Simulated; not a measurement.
Single-point calculation of Zr3NbC4

- system: Zr3NbC4 (R-3m, 8 atoms in the cell)
- method: DFT LDA, scalar-relativistic, plane waves, PAW, no spin polarisation

The structure derives from a Materials Project entry.

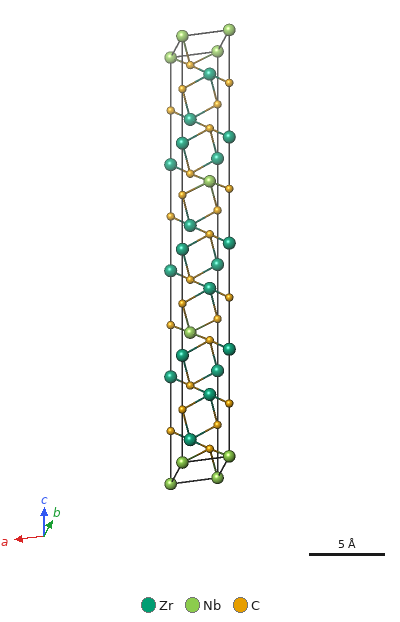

*The structure (ball-and-stick view of the cell 3 times as large as that of the calculation, set on its symmetry axes, seen at an oblique angle). An atom can appear more than once, as a periodic image.*

Results in brief:

| quantity | value |
| --- | --- |
| outcome | converged |
| space group (tolerance 0.01 Å) | R-3m (166) |
| electrons treated | 65 |
| free energy | −17653.7125 eV |
| Fermi energy | 15.493 eV |
| gap on the k-point mesh | none (metallic) |
| pressure | −11.34 GPa |
| largest force (length of the vector) | 0.195 eV/Å |
| hardware | 2 threads of Arm Neoverse N1, 98 GiB of memory available, shared host |
| wall time | 80 s (CPU time 2.6 min) |
| peak memory | 0.77 GiB |

Notes:

The cell is under a tension of 11.3 GPa at this level, so it is not at its equilibrium volume.

Input:
```yaml
crystal:
  lattice:
    - [-1.6453165245, 2.8497718149, 0.0]
    - [-3.290633049, 0.0, 0.0]
    - [-1.6453165245, 0.9499239383, 10.7626407773]
  atoms:
    - { symbol: Zr, position: [0.2511647, 0.2511647, 0.2465059] }
    - { symbol: Zr, position: [0.5, 0.5, 0.5] }
    - { symbol: Zr, position: [0.7488353, 0.7488353, 0.7534941] }
    - { symbol: Nb, position: [0.0, 0.0, 0.0] }
    - { symbol: C, position: [0.37260303, 0.37260303, 0.88219091] }
    - { symbol: C, position: [0.12413548, 0.12413548, 0.62759356] }
    - { symbol: C, position: [0.62739697, 0.62739697, 0.11780909] }
    - { symbol: C, position: [0.87586452, 0.87586452, 0.37240644] }
basis:
  ecutwfc: 420
  fft_grid_basis: typed
kpoints:
  mp_grid: { grid: [12, 12, 12] }
hamiltonian:
  xc: lda
  pseudopotentials: { kind: paw }
scf:
  occupations: { method: gaussian, width: 0.05 }
output:
  forces: true
  stress: true
  eigenvalues: true
  bader: true
  write_density: true
  volumetric_format: npy
  elf: true
```

Launch command:
```bash
dft run input.yaml --threads 2 --pin off --max-ram 4096MiB --backend cpu --events-out ev --progress --plain --runs-dir out
```

Log:
```
Engine: dft, aarch64-unknown-linux-gnu
Pseudopotentials: kind: paw
Pseudopotential: Zr, paw, valence charge 12, recommended cutoff 420 eV (normal), Zr.paw
Pseudopotential: Nb, paw, valence charge 13, recommended cutoff 420 eV (normal), Nb.paw
Pseudopotential: C, paw, valence charge 4, recommended cutoff 420 eV (normal), C.paw
Functional definition: SPW92
  exchange = slater_x
  correlation = pw_c
Crystal: 8 atoms, lattice volume = 100.927 Å³
Basis set: ecut = 420 eV, 1991 PW (Γ)
Bands: 41, of which v1, the nominal top of the filled ones, is band 33 counted from 1 (32 counted from 0)
Symmetry: 12 space group operations
Space group: R-3m (ITA 166), of the structure as read, at distance tolerance 4.7e-5 Å
k-points: 189 of 1728
Non-local potential: Zr, projectors of the file, l = 0: 3, l = 1: 2, l = 2: 2, l = 3: 2
Non-local potential: Nb, projectors of the file, l = 0: 3, l = 1: 2, l = 2: 2, l = 3: 1
Non-local potential: C, projectors of the file, l = 0: 2, l = 1: 2, l = 2: 1
PAW form: soft (Blöchl's): semilocal exchange-correlation on the pseudo side does not see the compensation charge
PAW frozen core: Zr, regenerated for the run's functional, and the local potential with it (the file was generated under x = pbe(κ = 0.804, μ = 0.2195149727645171), c = pbe(β = 0.06672455060314922))
PAW frozen core: Nb, regenerated for the run's functional, and the local potential with it (the file was generated under x = pbe(κ = 0.804, μ = 0.2195149727645171), c = pbe(β = 0.06672455060314922))
PAW frozen core: C, regenerated for the run's functional, and the local potential with it (the file was generated under x = pbe(κ = 0.804, μ = 0.2195149727645171), c = pbe(β = 0.06672455060314922))
PAW one-centre angular grid: Zr, 590 points (default); XC on 64 Gauss nodes
PAW one-centre angular grid: Nb, 590 points (default); XC on 64 Gauss nodes
PAW one-centre angular grid: C, 110 points (default); XC on 64 Gauss nodes
Initial density: superposition of atomic densities (neutral atoms: chi_scale 0, normalization atom), corrected by the library's trained network
Initial wavefunctions: pseudopotential atomic-orbital guess
Functional: x = slater, c = lda
SCF iter   1: F=—  HF=-17653.720154 eV  |F-HF|=—  |Δ(HF+E_count)|=         —  Δρ=6.15e-3  dr2=4.59e-2  ethr=1.77e-3  ⟨swp⟩=4.5  Hψ=29767  notcnv=0  defer=41
preconditioner: auto → Kerker (q_TF=auto, 2.535 Å⁻¹)  [metal: Δε(μ)=0.005 eV  Ē_g=7.147 eV  σ=0.050 eV  W_gap=0.06  n_scr=32 (ndim 8)  ℏωp=21.2 eV  f_vac=0.000  D(μ)=2.58/eV (n_scr^D=6)]
SCF iter   2: F=—  HF=-17653.714934 eV  |F-HF|=—  |Δ(HF+E_count)|=   5.22e-3  Δρ=3.23e-3  dr2=1.71e-2  ethr=7.06e-5  ⟨swp⟩=1.0  Hψ=9265  notcnv=0  defer=90
SCF iter   3: F=—  HF=-17653.712817 eV  |F-HF|=—  |Δ(HF+E_count)|=   2.12e-3  Δρ=5.64e-4  dr2=2.63e-3  ethr=2.63e-5  ⟨swp⟩=1.2  Hψ=7306  notcnv=0  defer=90
SCF iter   4: F=—  HF=-17653.712546 eV  |F-HF|=—  |Δ(HF+E_count)|=   2.71e-4  Δρ=2.72e-4  dr2=2.90e-4  ethr=4.04e-6  ⟨swp⟩=1.9  Hψ=7975  notcnv=0  defer=90
SCF iter   5: F=—  HF=-17653.712516 eV  |F-HF|=—  |Δ(HF+E_count)|=   3.05e-5  Δρ=7.84e-5  dr2=1.08e-5  ethr=4.46e-7  ⟨swp⟩=1.9  Hψ=8026  notcnv=0  defer=90
SCF iter   6: F=—  HF=-17653.712515 eV  |F-HF|=—  |Δ(HF+E_count)|=   1.24e-6  Δρ=1.80e-5  dr2=7.58e-7  ethr=1.66e-8  ⟨swp⟩=2.3  Hψ=11007  notcnv=0  defer=90
SCF iter   7: F=-17653.712515 eV  HF=-17653.712515 eV  |F-HF|=8.59e-9  |Δ(HF+E_count)|=   1.18e-7  Δρ=2.99e-6  dr2=1.29e-8  ethr=1.54e-10  ⟨swp⟩=8.5  Hψ=29027  notcnv=0
SCF 1 converged in 7 iterations: F = -17653.712515 eV  dr2 = 1.29e-8
  greatest PAW one-centre occupation: 0.997 electrons in one spin orbital (limit 2), on the Zr atom at site 1 (counted from 0), in its partial waves of l = 0
SCF converged after 7 iterations
Free energy (F): -17653.712515 eV
Harris-Foulkes:  -17653.712515 eV  (|F-HF|=8.59e-9)
Internal energy: -17653.709217 eV  (E = F + TS)
E sigma→0 (E₀):  -17653.710866 eV
Entropy (-TS):   -0.003298 eV (-0.412 meV/atom)
Fermi energy:    15.493071 eV
--- Per-component energies (eV) ---
  E_band       = -209.153096
  E_kinetic    = 1749.201635
  E_local      = -2576.866023  (includes V_loc(G=0)·N_el)
  E_nonlocal   = 477.483931
  E_hartree    = 776.899037
  E_xc         = -851.717781
  E_vxc        = -1028.245995  (∫ρ·V_xc dr)
  E_paw        = -11874.120095  (= ΣΔE_a)
  E_vpaw       = -384.528061  (= ΣTr[D̂ρ^β])
  E_aug_tail   = 0.000122  (compensation charges beyond the density's cutoff)
  E_ewald      = -5356.378271
  E_core_change = 1.788227  (= ΣΔE_core)
  E_smearing   = -0.003298  (= −TS)
  E_closure    = 0.000000  (closes the sum)
  Σ components = -17653.712515   (vs F -17653.712515, Δ=0.00e0)
--- Forces (eV/Å), atoms counted from 1 ---
  atom   1  Zr     0.00000000    -0.00000000    -0.02240316
  atom   2  Zr    -0.00000000     0.00000000     0.00000000
  atom   3  Zr     0.00000000     0.00000000     0.02240316
  atom   4  Nb    -0.00000000     0.00000000     0.00000000
  atom   5  C      0.00000000     0.00000000     0.19474716
  atom   6  C     -0.00000000     0.00000000    -0.01595889
  atom   7  C      0.00000000    -0.00000000    -0.19474716
  atom   8  C      0.00000000    -0.00000000     0.01595889
  max |Σ_I F_I| component: 1.97e-17 eV/Å
--- Stress (GPa, compression-positive) ---
      -11.377213       0.000000       0.000000
        0.000000     -11.377213       0.000000
        0.000000       0.000000     -11.263597
  P = ⅓ Tr σ = -11.3393 GPa (-113.393 kbar)
--- Band table (eV; the first three rows and the last of 189) ---
  k-point 0: bands = ["-39.9257", "-32.7581", "-32.7519", "-32.5536", "-16.0924", "-15.8626", "-15.8626", "-11.2376", "-11.0388", "-10.5913", "-10.5818", "-10.5818", "-10.5785", "-10.5785", "-10.3840", "-10.3840", "3.5445", "5.0422", "5.0574", "6.9992", "9.4983", "11.5735", "11.5735", "12.0785", "12.3177", "13.1278", "13.1278", "13.3471", "13.3471", "15.3709", "15.3709", "15.7324", "15.9960", "16.0188", "16.0188", "16.9829", "16.9829", "17.5611", "17.6731", "17.6731", "17.7012"]
  k-point 1: bands = ["-39.9257", "-32.7581", "-32.7518", "-32.5536", "-16.0924", "-15.8626", "-15.8626", "-11.2387", "-11.0371", "-10.5919", "-10.5818", "-10.5818", "-10.5785", "-10.5785", "-10.3840", "-10.3840", "3.5516", "4.8746", "5.2354", "6.9715", "9.5293", "11.5764", "11.5764", "11.8663", "12.5368", "13.0416", "13.0416", "13.4529", "13.4529", "15.3659", "15.3659", "15.5905", "15.9460", "15.9460", "16.1153", "16.9905", "16.9905", "17.4976", "17.6672", "17.6672", "17.8039"]
  k-point 2: bands = ["-39.9257", "-32.7582", "-32.7518", "-32.5536", "-16.0924", "-15.8626", "-15.8626", "-11.2418", "-11.0324", "-10.5935", "-10.5819", "-10.5819", "-10.5784", "-10.5784", "-10.3840", "-10.3840", "3.5719", "4.7138", "5.4281", "6.8924", "9.6184", "11.5766", "11.5846", "11.5846", "12.8477", "12.9141", "12.9141", "13.6392", "13.6392", "15.3415", "15.3415", "15.3482", "15.7811", "15.7811", "16.2913", "16.9732", "16.9732", "17.3851", "17.7768", "17.7768", "17.9793"]
  k-point 188: bands = ["-39.8775", "-32.6641", "-32.6641", "-32.4730", "-16.1639", "-16.1639", "-15.9961", "-11.1292", "-11.1087", "-11.1027", "-11.0715", "-10.9624", "-10.9611", "-10.7412", "-10.7410", "-10.5981", "5.5697", "5.5713", "6.2943", "6.2971", "10.8791", "10.9476", "10.9499", "11.5742", "12.3454", "12.3507", "12.4108", "12.6231", "12.6314", "12.8829", "13.0401", "13.0564", "16.6570", "17.2615", "17.3539", "18.2336", "18.3825", "18.7628", "19.1204", "19.1434", "19.7704"]
--- Bader charges: 8 sites ---
  site symbol  charge [e]  shift [e]
     0     Zr      1.8243     0.0013
     1     Zr      1.8316     0.0013
     2     Zr      1.8243     0.0013
     3     Nb      1.6919     0.0015
     4      C     -1.7348     0.0014
     5      C     -1.8513     0.0013
     6      C     -1.7348     0.0014
     7      C     -1.8513     0.0013
  estimated error of the sums over rays = 7.3e-4 e
```

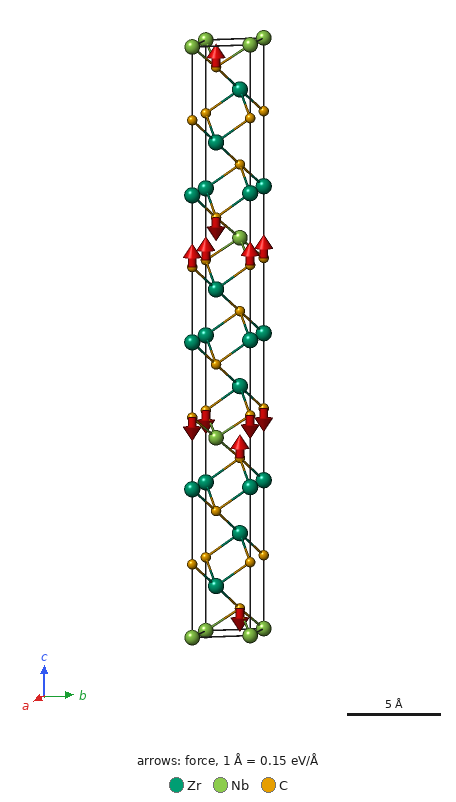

*Forces on the atoms as red arrows (ball-and-stick view of the cell 3 times as large as that of the calculation, set on its symmetry axes, seen slightly off an axis).*

The largest act on C5, C7 (0.19 eV/Å). Atoms are counted from 1 in the order of the input and aren't labelled in the picture. The geometry is not a stationary point of this energy.

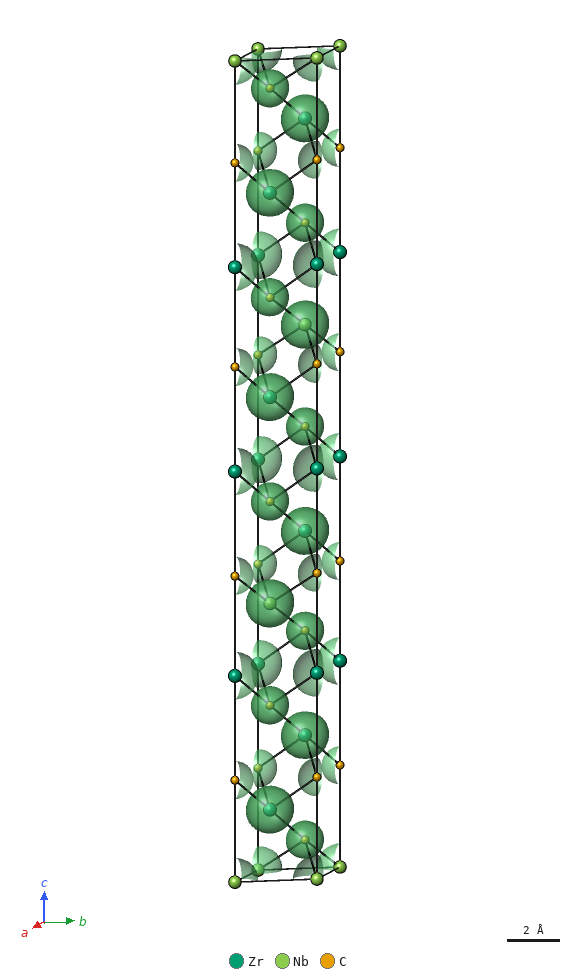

*Isosurface of the valence electron density at 0.8 e/Å³ (green), seen slightly off an axis. Sticks mark near contacts. The outline is the cell set on symmetry axes.*

At this value the density breaks into separate islands; it holds about 60 % of the electrons treated as valence (semicore included). It is pinched off along the Nb–C (2.28 Å) and Zr–C (2.33 Å) contacts. On the grid the lowest density along these lines, outside the cores, is 0.52 e/Å³ (Nb–C, 2.28 Å) and 0.46 e/Å³ (Zr–C, 2.33 Å). In a PAW calculation such maps are meaningful between the atoms, not at the nuclei.

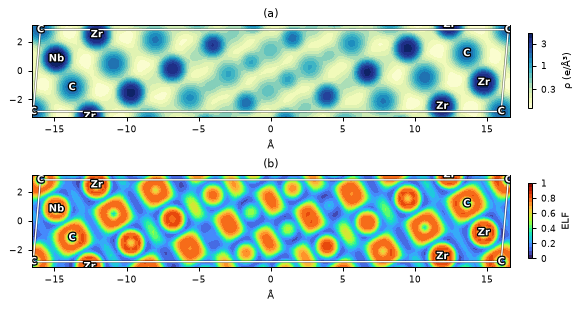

*(a) valence electron density; (b) ELF on the (111) plane of the conventional cell.*

Nb–C (2.28 Å): ρ at the midpoint is about 0.53 e/Å³; the ELF is about 0.25 at the midpoint (no shared pair; the contact is polar). Zr–C (2.35 Å): the density is about 0.44 e/Å³ at the midpoint; the ELF peaks at about 0.80 in the valence shell of C, 0.7 Å from its nucleus, and drops to about 0.20 between the two atoms (no shared pair; the contact is polar). Away from the nuclei the density in this plane falls to 0.11 e/Å³ at its lowest. The strong features right at Zr and Nb lie inside the PAW spheres (semicore, d or f shells) and say nothing about bonding.
